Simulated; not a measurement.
# CaAu5: properties at the relaxed cell

Aim: for CaAu5, relax it again with other functionals.

The COD entry's cell or inner coordinates are ideal or old and differ from later refinements, so a difference from it is no clean test against experiment.

Computed with an electronic-structure code (DFT PBE, scalar-relativistic, plane waves, PAW, unless a step's input says otherwise).

2 further runs of the same task are left out: 1 that didn't finish, 1 set aside as unsound or not needed.

**1. The starting structure**

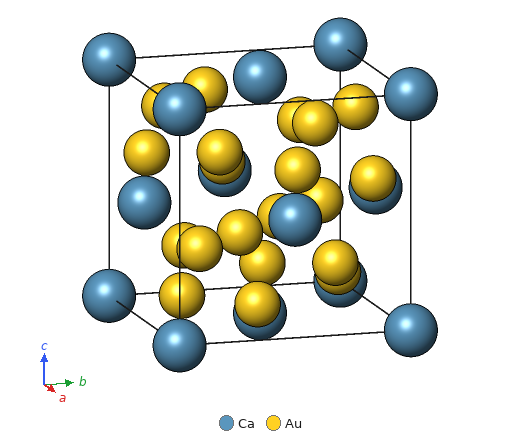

The starting structure, seen slightly off an axis (calcium blue, gold amber). Atoms on the faces are drawn again on the opposite ones. The cell drawn here is the conventional one.

Structure file:

```xyz
6
Lattice="0.0000 3.9318 3.9318 3.9318 0.0000 3.9318 3.9318 3.9318 0.0000" Properties=species:S:1:pos:R:3 pbc="T T T"
Ca    0.0000    0.0000    0.0000
Au    5.8977    5.8977    5.8977
Au    4.9124    2.9512    4.9124
Au    4.9124    4.9124    2.9512
Au    2.9512    2.9512    2.9512
Au    2.9512    4.9124    4.9124
```

It is the result of an earlier relaxation at this level (volume 20.26 Å³/atom; gap on the mesh: none (metal)).

**2. Relaxing with PBEsol**

Contents of input.yaml:

```yaml
crystal:
  lattice:
    - [0.0, 3.9317842975, 3.9317842975]
    - [3.9317842975, 0.0, 3.9317842975]
    - [3.9317842975, 3.9317842975, 0.0]
  atoms:
    - { symbol: Ca, position: [0.0, 0.0, 0.0] }
    - { symbol: Au, position: [0.75, 0.75, 0.75] }
    - { symbol: Au, position: [0.3752975651, 0.8741073047, 0.3752975651] }
    - { symbol: Au, position: [0.3752975651, 0.3752975651, 0.8741073047] }
    - { symbol: Au, position: [0.3752975651, 0.3752975651, 0.3752975651] }
    - { symbol: Au, position: [0.8741073047, 0.3752975651, 0.3752975651] }
basis:
  ecutwfc: 420
kpoints:
  mp_grid: { grid: [8, 8, 8] }
hamiltonian:
  xc: pbesol
scf:
  occupations: { method: gaussian, width: 0.1 }
output:
  forces: true
  stress: true
  eigenvalues: true
  write_density: true
  write_potential: true
  elf: true
  volumetric_format: npy
relax:
  adjacent_minimum: "off"
  f_tol: 0.005
  max_steps: 50
  cell: { stress_tol: 0.05 }
```

The run is started by

```console
> dft run input.yaml --threads 1 --pin off --max-ram 2560MiB --backend cpu --events-out ev --progress --plain --runs-dir out
```

What it wrote:

```text
Warning: RAYON_NUM_THREADS=1 ignored (pool sized by the plan → 1); use --threads N
Engine: dft, aarch64-unknown-linux-gnu
Pseudopotentials: kind: paw
Pseudopotential: Ca, paw, valence charge 10, recommended cutoff 420 eV (normal), Ca.paw
Pseudopotential: Au, paw, valence charge 19, recommended cutoff 420 eV (normal), Au.paw
Functional definition: PBEsol
  exchange = pbesol_x
  correlation = pbesol_c
Crystal: 6 atoms, lattice volume = 121.562 Å³
Basis set: ecut = 420 eV, 2421 PW (Γ), exchange–correlation on 80×80×80 points (8 copies of the dense FFT grid, shifted against one another)
Bands: 63, of which v1, the nominal top of the filled ones, is band 53 counted from 1 (52 counted from 0)
Symmetry: 24 space group operations
Space group: F-43m (ITA 216), of the structure as read, at distance tolerance 5.0e-5 Å
k-points: 29 of 512 (time reversal used)
Non-local potential: Ca, projectors of the file, l = 0: 3, l = 1: 2, l = 2: 2
Non-local potential: Au, projectors of the file, l = 0: 3, l = 1: 2, l = 2: 2, l = 3: 1
PAW form: soft (Blöchl's): semilocal exchange-correlation on the pseudo side does not see the compensation charge
PAW frozen core: Ca, regenerated for the run's functional, and the local potential with it (the file was generated under x = pbe(κ = 0.804, μ = 0.2195149727645171), c = pbe(β = 0.06672455060314922))
PAW frozen core: Au, regenerated for the run's functional, and the local potential with it (the file was generated under x = pbe(κ = 0.804, μ = 0.2195149727645171), c = pbe(β = 0.06672455060314922))
PAW one-centre angular grid: Ca, 110 points (default); XC on 64 Gauss nodes
PAW one-centre angular grid: Au, 590 points (default); XC on 64 Gauss nodes
Initial density: superposition of atomic densities (neutral atoms: chi_scale 0, normalization atom), corrected by the library's trained network
Initial wavefunctions: pseudopotential atomic-orbital guess
Functional: x = pbesol(κ = 0.804, μ = 0.12345679012345678), c = pbesol(β = 0.046)
SCF iter   1: F=—  HF=-66831.527312 eV  |F-HF|=—  |Δ(HF+E_count)|=         —  Δρ=4.46e-3  dr2=2.17e-2  ethr=1.77e-3  ⟨swp⟩=8.1  Hψ=7687  notcnv=0  defer=11
preconditioner: auto → Kerker (q_TF=auto, 2.663 Å⁻¹)  [metal: Δε(μ)=0.048 eV  Ē_g=9.552 eV  σ=0.100 eV  W_gap=0.26  n_scr=50 (ndim 8)  ℏωp=26.7 eV  f_vac=0.000  D(μ)=1.91/eV (n_scr^D=14)]
SCF iter   2: F=—  HF=-66831.522509 eV  |F-HF|=—  |Δ(HF+E_count)|=   4.80e-3  Δρ=2.18e-3  dr2=5.24e-3  ethr=2.07e-5  ⟨swp⟩=2.4  Hψ=2953  notcnv=0  defer=17
SCF iter   3: F=—  HF=-66831.520983 eV  |F-HF|=—  |Δ(HF+E_count)|=   1.53e-3  Δρ=5.43e-4  dr2=2.96e-4  ethr=4.99e-6  ⟨swp⟩=2.0  Hψ=2547  notcnv=0  defer=17
SCF iter   4: F=—  HF=-66831.520960 eV  |F-HF|=—  |Δ(HF+E_count)|=   2.37e-5  Δρ=1.82e-4  dr2=4.86e-5  ethr=2.82e-7  ⟨swp⟩=2.0  Hψ=3138  notcnv=0  defer=17
SCF iter   5: F=—  HF=-66831.520939 eV  |F-HF|=—  |Δ(HF+E_count)|=   2.09e-5  Δρ=7.74e-5  dr2=7.83e-6  ethr=4.62e-8  ⟨swp⟩=2.0  Hψ=2653  notcnv=0  defer=17
SCF iter   6: F=—  HF=-66831.520938 eV  |F-HF|=—  |Δ(HF+E_count)|=   1.38e-6  Δρ=1.73e-5  dr2=8.84e-7  ethr=7.45e-9  ⟨swp⟩=2.0  Hψ=3139  notcnv=0  defer=17
SCF iter   7: F=—  HF=-66831.520937 eV  |F-HF|=—  |Δ(HF+E_count)|=   1.99e-7  Δρ=5.78e-6  dr2=1.17e-7  ethr=8.42e-10  ⟨swp⟩=2.0  Hψ=2668  notcnv=0  defer=17
SCF iter   8: F=-66831.520937 eV  HF=-66831.520937 eV  |F-HF|=2.42e-8  |Δ(HF+E_count)|=   2.86e-8  Δρ=2.88e-6  dr2=2.98e-8  ethr=9.52e-11  ⟨swp⟩=11.9  Hψ=11252  notcnv=0
SCF 1 converged in 8 iterations: F = -66831.520937 eV  dr2 = 2.98e-8
relax step   1: F+E_penalty+E_count = -66831.52093725 eV  Δ(F+E_penalty+E_count) = +0.000e0 eV  max|allowed force component| = 1.350e-2 eV/Å  Δτ_max = 0.0000 Å  P = -5.893 GPa  Ω = 121.562 Å³  (8 SCF iters, dr2 threshold 1.00e-7 eV, accepted)
Crystal: 6 atoms, lattice volume = 108.072 Å³
Basis set: ecut = 420 eV, 2085 PW (Γ), exchange–correlation on 80×80×80 points (8 copies of the dense FFT grid, shifted against one another)
Initial density: handed on by an earlier stage of this run
Initial wavefunctions: those handed on with the density
iter 1 solved again at ethr=6.59e-4 eV; its pass at ethr=3.10e-3 eV (dr2=6.92e-1 eV) is discarded
SCF iter   1: F=—  HF=-66831.667210 eV  |F-HF|=—  |Δ(HF+E_count)|=         —  Δρ=1.69e-2  dr2=7.04e-1  ethr=6.59e-4  ⟨swp⟩=1.2  Hψ=7606  notcnv=0
preconditioner: auto → Kerker (q_TF=auto, 2.715 Å⁻¹)  [metal: Δε(μ)=0.013 eV  Ē_g=10.029 eV  σ=0.100 eV  W_gap=0.07  n_scr=26 (ndim 8)  ℏωp=28.4 eV  f_vac=0.000  D(μ)=2.49/eV (n_scr^D=14)]
SCF iter   2: F=—  HF=-66831.532066 eV  |F-HF|=—  |Δ(HF+E_count)|=   1.35e-1  Δρ=8.12e-3  dr2=2.02e-1  ethr=6.59e-4  ⟨swp⟩=2.0  Hψ=2129  notcnv=0
SCF iter   3: F=—  HF=-66831.479655 eV  |F-HF|=—  |Δ(HF+E_count)|=   5.24e-2  Δρ=3.01e-3  dr2=2.84e-2  ethr=1.93e-4  ⟨swp⟩=2.0  Hψ=2420  notcnv=0  defer=3
SCF iter   4: F=—  HF=-66831.470040 eV  |F-HF|=—  |Δ(HF+E_count)|=   9.61e-3  Δρ=8.95e-4  dr2=1.40e-3  ethr=2.71e-5  ⟨swp⟩=2.0  Hψ=2632  notcnv=0  defer=3
SCF iter   5: F=—  HF=-66831.469752 eV  |F-HF|=—  |Δ(HF+E_count)|=   2.89e-4  Δρ=2.56e-4  dr2=8.67e-5  ethr=1.33e-6  ⟨swp⟩=2.2  Hψ=2810  notcnv=0  defer=3
SCF iter   6: F=—  HF=-66831.469725 eV  |F-HF|=—  |Δ(HF+E_count)|=   2.63e-5  Δρ=8.15e-5  dr2=7.15e-6  ethr=8.25e-8  ⟨swp⟩=2.0  Hψ=3223  notcnv=0  defer=3
SCF iter   7: F=—  HF=-66831.469724 eV  |F-HF|=—  |Δ(HF+E_count)|=   1.04e-6  Δρ=2.16e-5  dr2=7.63e-7  ethr=6.81e-9  ⟨swp⟩=2.0  Hψ=3207  notcnv=0  defer=3
SCF iter   8: F=-66831.469724 eV  HF=-66831.469724 eV  |F-HF|=9.26e-9  |Δ(HF+E_count)|=   1.10e-7  Δρ=4.19e-6  dr2=2.06e-8  ethr=5.71e-10  ⟨swp⟩=10.7  Hψ=11751  notcnv=0
SCF 2 converged in 8 iterations: F = -66831.469724 eV  dr2 = 2.06e-8
relax step   2: F+E_penalty+E_count = -66831.46972414 eV  Δ(F+E_penalty+E_count) = +5.121e-2 eV  max|allowed force component| = 2.574e-3 eV/Å  Δτ_max = 0.0001 Å  P = +9.066 GPa  Ω = 108.072 Å³  energy of the carried Pulay correction = +3.011e-3 eV  (8 SCF iters, dr2 threshold 6.00e-7 eV, rejected (line search))
Crystal: 6 atoms, lattice volume = 115.865 Å³
Basis set: ecut = 420 eV, 2229 PW (Γ), exchange–correlation on 80×80×80 points (8 copies of the dense FFT grid, shifted against one another)
iter 1 solved again at ethr=2.21e-4 eV; its pass at ethr=3.10e-3 eV (dr2=2.32e-1 eV) is discarded
SCF iter   1: F=—  HF=-66831.722563 eV  |F-HF|=—  |Δ(HF+E_count)|=         —  Δρ=9.38e-3  dr2=2.38e-1  ethr=2.21e-4  ⟨swp⟩=1.2  Hψ=7907  notcnv=0
preconditioner: auto → Kerker (q_TF=auto, 2.684 Å⁻¹)  [metal: Δε(μ)=0.099 eV  Ē_g=10.081 eV  σ=0.100 eV  W_gap=0.48  n_scr=26 (ndim 8)  ℏωp=27.4 eV  f_vac=0.000  D(μ)=1.84/eV (n_scr^D=14)]
SCF iter   2: F=—  HF=-66831.676157 eV  |F-HF|=—  |Δ(HF+E_count)|=   4.64e-2  Δρ=4.94e-3  dr2=8.32e-2  ethr=2.21e-4  ⟨swp⟩=2.0  Hψ=2053  notcnv=0
preconditioner: auto → Resta (q_TF=auto, 2.684 Å⁻¹)  ε∞=8.5  [insulator: Δε(μ)=0.109 eV  Ē_g=10.003 eV  σ=0.100 eV  W_gap=0.52  n_scr=26 (ndim 8)  ℏωp=27.4 eV  f_vac=0.000  D(μ)=1.75/eV (n_scr^D=14)  ε∞_Penn≈8.5]
SCF iter   3: F=—  HF=-66831.651188 eV  |F-HF|=—  |Δ(HF+E_count)|=   2.50e-2  Δρ=1.57e-3  dr2=7.89e-3  ethr=7.92e-5  ⟨swp⟩=2.1  Hψ=2871  notcnv=0
SCF iter   4: F=—  HF=-66831.648304 eV  |F-HF|=—  |Δ(HF+E_count)|=   2.88e-3  Δρ=3.81e-4  dr2=2.76e-4  ethr=7.52e-6  ⟨swp⟩=2.0  Hψ=2604  notcnv=0
SCF iter   5: F=—  HF=-66831.648268 eV  |F-HF|=—  |Δ(HF+E_count)|=   3.59e-5  Δρ=1.25e-4  dr2=1.94e-5  ethr=2.63e-7  ⟨swp⟩=2.0  Hψ=2742  notcnv=0
SCF iter   6: F=—  HF=-66831.648260 eV  |F-HF|=—  |Δ(HF+E_count)|=   8.17e-6  Δρ=5.66e-5  dr2=4.17e-6  ethr=1.85e-8  ⟨swp⟩=2.0  Hψ=3242  notcnv=0
SCF iter   7: F=—  HF=-66831.648301 eV  |F-HF|=—  |Δ(HF+E_count)|=   4.18e-5  Δρ=9.25e-6  dr2=1.04e-7  ethr=3.97e-9  ⟨swp⟩=2.0  Hψ=3207  notcnv=0
SCF iter   8: F=—  HF=-66831.648301 eV  |F-HF|=—  |Δ(HF+E_count)|=   2.94e-9  Δρ=1.76e-6  dr2=2.57e-9  ethr=9.95e-11  ⟨swp⟩=2.0  Hψ=2732  notcnv=0
SCF iter   9: F=—  HF=-66831.648301 eV  |F-HF|=—  |Δ(HF+E_count)|=  2.91e-11  Δρ=3.53e-7  dr2=1.15e-10  ethr=2.45e-12  ⟨swp⟩=2.1  Hψ=2812  notcnv=0
SCF iter  10: F=-66831.648301 eV  HF=-66831.648301 eV  |F-HF|=1.46e-11  |Δ(HF+E_count)|=  1.46e-11  Δρ=6.12e-8  dr2=2.89e-12  ethr=1.00e-12  ⟨swp⟩=6.3  Hψ=7636  notcnv=0
SCF 3 converged in 10 iterations: F = -66831.648301 eV  dr2 = 2.89e-12
relax step   3: F+E_penalty+E_count = -66831.64830132 eV  Δ(F+E_penalty+E_count) = -1.274e-1 eV  max|allowed force component| = 1.242e-3 eV/Å  Δτ_max = 0.0003 Å  P = -0.927 GPa  Ω = 115.865 Å³  energy of the carried Pulay correction = +1.230e-3 eV  (10 SCF iters, accepted)
[... 10 lines left out ...]
relax step   4: F+E_penalty+E_count = -66831.65105685 eV  Δ(F+E_penalty+E_count) = -2.756e-3 eV  max|allowed force component| = 3.784e-4 eV/Å  Δτ_max = 0.0000 Å  P = +0.130 GPa  Ω = 114.860 Å³  energy of the carried Pulay correction = +1.453e-3 eV  (6 SCF iters, dr2 threshold 6.00e-7 eV, accepted)
[... 9 lines left out ...]
relax step   5: F+E_penalty+E_count = -66831.65107847 eV  Δ(F+E_penalty+E_count) = -2.162e-5 eV  max|allowed force component| = 1.206e-5 eV/Å  Δτ_max = 0.0000 Å  P = -0.002 GPa  Ω = 114.983 Å³  energy of the carried Pulay correction = +1.425e-3 eV  (5 SCF iters, dr2 threshold 4.24e-8 eV, accepted)
Initial wavefunctions: pseudopotential atomic-orbital guess (no wavefunctions were taken with the density)
iter 1 solved again at ethr=1.51e-6 eV; its pass at ethr=3.10e-3 eV (dr2=1.58e-3 eV) is discarded
SCF iter   1: F=—  HF=-66831.649577 eV  |F-HF|=—  |Δ(HF+E_count)|=         —  Δρ=1.17e-4  dr2=2.66e-6  ethr=1.51e-6  ⟨swp⟩=3.1  Hψ=11480  notcnv=0
eigensolver tolerance schedule: the retry pair's looser diagonalisation over-reported the residual by 593.15 of it (diagonalisation noise at 0.41 of the residual, at the tolerance the schedule requests for it); recorded, not acted on — ethr = c·dr2/N_el stays at c = 1.0e-1
preconditioner: auto → Kerker (q_TF=auto, 2.687 Å⁻¹)  [metal: Δε(μ)=0.088 eV  Ē_g=9.927 eV  σ=0.100 eV  W_gap=0.45  n_scr=26 (ndim 8)  ℏωp=27.5 eV  f_vac=0.000  D(μ)=1.74/eV (n_scr^D=14)]
SCF iter   2: F=—  HF=-66831.649518 eV  |F-HF|=—  |Δ(HF+E_count)|=   5.88e-5  Δρ=5.94e-5  dr2=6.06e-7  ethr=2.54e-9  ⟨swp⟩=2.3  Hψ=3356  notcnv=0
SCF iter   3: F=—  HF=-66831.649518 eV  |F-HF|=—  |Δ(HF+E_count)|=   2.88e-7  Δρ=8.79e-6  dr2=1.32e-8  ethr=5.77e-10  ⟨swp⟩=3.0  Hψ=3345  notcnv=0
SCF iter   4: F=—  HF=-66831.649518 eV  |F-HF|=—  |Δ(HF+E_count)|=   1.13e-8  Δρ=6.35e-7  dr2=3.52e-10  ethr=1.25e-11  ⟨swp⟩=2.4  Hψ=3328  notcnv=0
SCF iter   5: F=-66831.649518 eV  HF=-66831.649518 eV  |F-HF|=2.91e-11  |Δ(HF+E_count)|=  1.16e-10  Δρ=1.00e-7  dr2=1.67e-11  ethr=1.00e-12  ⟨swp⟩=6.9  Hψ=8330  notcnv=0
SCF 6 converged in 5 iterations: F = -66831.649518 eV  dr2 = 1.67e-11
relax step   6: F+E_penalty+E_count = -66831.64951805 eV  Δ(F+E_penalty+E_count) = +1.560e-3 eV  max|allowed force component| = 2.250e-6 eV/Å  Δτ_max = 0.0000 Å  P = +0.004 GPa  Ω = 114.983 Å³  stress off target by 3.74e-3 GPa  SCF on the basis re-selected at this cell (its energy is not comparable with the rows above)  (5 SCF iters)
basis re-selected at this cell: Δ(F+E_penalty+E_count) = +1.560e-3 eV, ΔP = +0.006 GPa vs the last step (what re-selecting the basis moved, of the pressure what is left beyond the Pulay correction that the steps carried, after the strain that the cell walked since its last selection, with what the two solves' SCF thresholds leave and, on support functions, any second-order correction that the steps lacked; it is no measure of the basis error at this ecutwfc). This SCF's stress stands 3.74e-3 GPa from its target on what of the cell is left free (relax.cell.stress_tol is 5.00e-2 GPa) and its largest allowed force component is 2.25e-6 eV/Å (relax.f_tol is 5.00e-3 eV/Å): within both
SCF converged after 5 iterations
Free energy (F): -66831.649518 eV
Harris-Foulkes:  -66831.649518 eV  (|F-HF|=2.91e-11)
Internal energy: -66831.640795 eV  (E = F + TS)
E sigma→0 (E₀):  -66831.645156 eV
Entropy (-TS):   -0.008723 eV (-1.454 meV/atom)
Fermi energy:    17.201383 eV
--- Per-component energies (eV) ---
  E_band       = -1438.530623
  E_kinetic    = 3302.858856
  E_local      = -11113.252791  (includes V_loc(G=0)·N_el)
  E_nonlocal   = 447.688744
  E_hartree    = 4675.763433
  E_xc         = -1270.664378
  E_vxc        = -1545.847865  (∫ρ·V_xc dr)
  E_paw        = -48663.681104  (= ΣΔE_a)
  E_vpaw       = -1881.511376  (= ΣTr[D̂ρ^β])
  E_aug_tail   = 0.006783  (compensation charges beyond the density's cutoff)
  E_ewald      = -14212.026527
  E_core_change = 1.666190  (= ΣΔE_core)
  E_smearing   = -0.008723  (= −TS)
  E_closure    = 0.000000  (closes the sum)
  Σ components = -66831.649518   (vs F -66831.649518, Δ=0.00e0)
--- Forces (eV/Å), atoms counted from 1 ---
  atom   1  Ca     0.00000000    -0.00000000     0.00000000
  atom   2  Au    -0.00000000     0.00000000     0.00000000
  atom   3  Au     0.00000225    -0.00000225     0.00000225
  atom   4  Au     0.00000225     0.00000225    -0.00000225
  atom   5  Au    -0.00000225    -0.00000225    -0.00000225
  atom   6  Au    -0.00000225     0.00000225     0.00000225
  max |Σ_I F_I| component: 2.31e-17 eV/Å
--- Stress (GPa, compression-positive) ---
        0.003742       0.000000       0.000000
        0.000000       0.003742      -0.000000
        0.000000      -0.000000       0.003742
  P = ⅓ Tr σ = 0.0037 GPa (0.037 kbar)
--- Band table (eV; the first three rows and the last of 29) ---
  k-point 0: bands = ["-88.8045", "-88.7856", "-88.7856", "-88.7856", "-88.0354", "-40.4956", "-40.2786", "-40.2786", "-40.2786", "-40.1940", "-40.1940", "-40.0902", "-40.0902", "-40.0902", "-40.0751", "-40.0751", "-40.0751", "-39.4326", "-39.4326", "-39.4326", "-23.7015", "-4.8201", "-4.8201", "-4.8201", "7.4813", "9.6859", "10.1101", "10.1101", "10.1101", "11.0410", "11.0410", "11.4242", "11.4242", "11.4242", "13.0393", "13.0393", "13.1225", "13.1225", "13.1225", "13.6972", "13.6972", "13.6972", "14.0299", "14.0299", "14.0771", "14.0771", "14.0771", "15.5581", "15.5581", "15.5581", "16.5532", "17.2622", "17.2622", "17.2622", "18.8609", "19.2490", "19.2490", "20.8299", "20.8299", "20.8299", "23.1121", "23.1121", "23.1121"]
  k-point 1: bands = ["-88.8040", "-88.7862", "-88.7856", "-88.7856", "-88.0354", "-40.4871", "-40.2778", "-40.2750", "-40.2750", "-40.1921", "-40.1921", "-40.0998", "-40.0923", "-40.0923", "-40.0786", "-40.0786", "-40.0751", "-39.4327", "-39.4326", "-39.4326", "-23.7014", "-4.8211", "-4.8200", "-4.8200", "7.6166", "9.7838", "10.1487", "10.1837", "10.1837", "11.0876", "11.0876", "11.3733", "11.4691", "11.4691", "12.9723", "12.9723", "13.0616", "13.1392", "13.1392", "13.6296", "13.6296", "13.6905", "13.8716", "13.8716", "13.9089", "14.2458", "14.2458", "15.2444", "15.2444", "15.5581", "15.8084", "17.1746", "17.3943", "17.3943", "19.1443", "19.2409", "19.2409", "20.9768", "20.9768", "21.2616", "22.9170", "22.9170", "23.0560"]
  k-point 2: bands = ["-88.8026", "-88.7876", "-88.7856", "-88.7856", "-88.0354", "-40.4650", "-40.2750", "-40.2664", "-40.2664", "-40.1853", "-40.1853", "-40.1255", "-40.1035", "-40.1035", "-40.0831", "-40.0831", "-40.0751", "-39.4328", "-39.4326", "-39.4326", "-23.7013", "-4.8236", "-4.8198", "-4.8198", "7.9849", "10.0361", "10.2902", "10.3671", "10.3671", "11.2317", "11.2317", "11.2608", "11.6142", "11.6142", "12.7943", "12.8344", "12.8344", "13.0222", "13.0222", "13.4782", "13.5283", "13.5283", "13.6744", "13.7978", "13.7978", "14.3124", "14.3124", "14.6166", "14.6506", "14.6506", "15.5580", "16.9144", "17.5992", "17.5992", "19.2577", "19.2577", "19.6815", "21.1128", "21.1128", "21.3446", "22.6671", "22.6671", "23.8204"]
  k-point 28: bands = ["-88.7954", "-88.7947", "-88.7856", "-88.7856", "-88.0354", "-40.3572", "-40.3500", "-40.2235", "-40.2221", "-40.1757", "-40.1714", "-40.1534", "-40.1514", "-40.1083", "-40.1073", "-40.1002", "-40.1002", "-39.4329", "-39.4326", "-39.4326", "-23.7010", "-4.8241", "-4.8223", "-4.8211", "9.8388", "9.8875", "10.8499", "11.0254", "11.2497", "11.3693", "11.3831", "11.4976", "11.8351", "11.8924", "12.1448", "12.2440", "12.3885", "12.4084", "12.4646", "12.7816", "13.0429", "13.0900", "13.2810", "13.3475", "13.8525", "14.0070", "14.1104", "14.2468", "14.3284", "14.6080", "14.6717", "14.9858", "15.7240", "19.0280", "19.1750", "20.1885", "20.3165", "20.7961", "21.8376", "21.9511", "22.8332", "22.9537", "25.3257"]
--- Relaxed structure (5 steps of the walk, 4 accepted, 1 SCFs on fresh bases) ---
  F+E_penalty+E_count = -66831.64951805 eV   max|allowed force component| = 2.250e-6 eV/Å   (the final SCF, on the basis selected at the relaxed cell)
  cell:  # Å, volume = 114.9829 Å³
    - [-2.5723667247321327e-33, 3.859530182515469, 3.859530182515469]
    - [3.859530182515469, -1.961718232664802e-33, 3.859530182515469]
    - [3.859530182515469, 3.859530182515469, -2.8398737564591513e-33]
  atoms:
    - { symbol: Ca, position: [-2.393317114162931e-21, 2.3551676618040715e-21, 1.1994636638726078e-21] }
    - { symbol: Au, position: [0.75, 0.75, 0.75] }
    - { symbol: Au, position: [0.37531710750327063, 0.8740486774901881, 0.37531710750327063] }
    - { symbol: Au, position: [0.37531710750327063, 0.37531710750327063, 0.8740486774901881] }
    - { symbol: Au, position: [0.37531710750327063, 0.37531710750327063, 0.37531710750327063] }
    - { symbol: Au, position: [0.8740486774901881, 0.37531710750327063, 0.37531710750327063] }
```

Run time: 2.6 min. Hardware: 1 thread of Arm Neoverse V1, shared host; peak memory 0.46 GiB.

The steps of the relaxation:

```
step  energy from step 1 (eV/cell)  largest force component (eV/Å)  pressure (GPa)  volume (Å³)
   1                        0.0000                          0.0135           -5.89       121.56
   2                        0.0512                          0.0026            9.07       108.07
   3                       -0.1274                          0.0012           -0.93       115.87
   4                       -0.1301                          0.0004            0.13       114.86
   5                       -0.1301                          0.0000            0.00       114.98
   6                       -0.1286                          0.0000            0.00       114.98
```

Step 1 is the start. Step 6 repeats the geometry before it on a plane-wave basis chosen anew for that cell, so its energy need not be comparable with the rows above. Step 2 was tried and not accepted.

Lengths and angles in the start's conventional setting:

|  | before | after | change |
| --- | --- | --- | --- |
| a (Å) | 7.864 | 7.719 | -1.8 % |
| b (Å) | 7.864 | 7.719 | -1.8 % |
| c (Å) | 7.864 | 7.719 | -1.8 % |
| volume (Å³/atom) | 20.26 | 19.16 | -5.4 % |
| shortest distance (Å) | 2.774 | 2.722 | -1.9 % |
| space group (0.01 Å) | F-43m | F-43m | same |

Forces and stress were held to the start's 24 operations: a distortion of lower symmetry was not tested.

Axes a, b and c in the maps are those of this run's conventional cell (a, b, c = 7.719, 7.719, 7.719 Å).

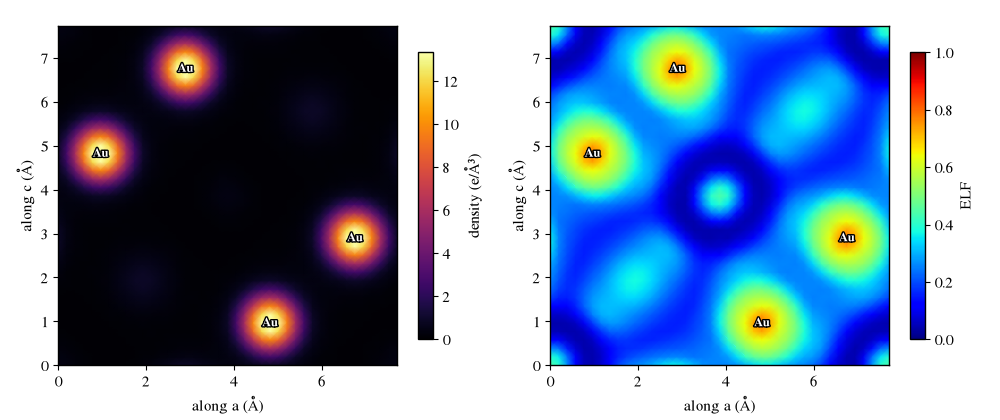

Density (left) and ELF (right) in a lattice plane of the grid's cell (edges 7.72 and 7.72 Å, at 0.125 of the third edge), which holds Au. Only atoms in the plane are labelled; the density scale stops at 13.33 e/Å³. Both are smooth fields of the valence electrons: close to the nuclei they are not physical.

(Continued in part 2 of 3.)
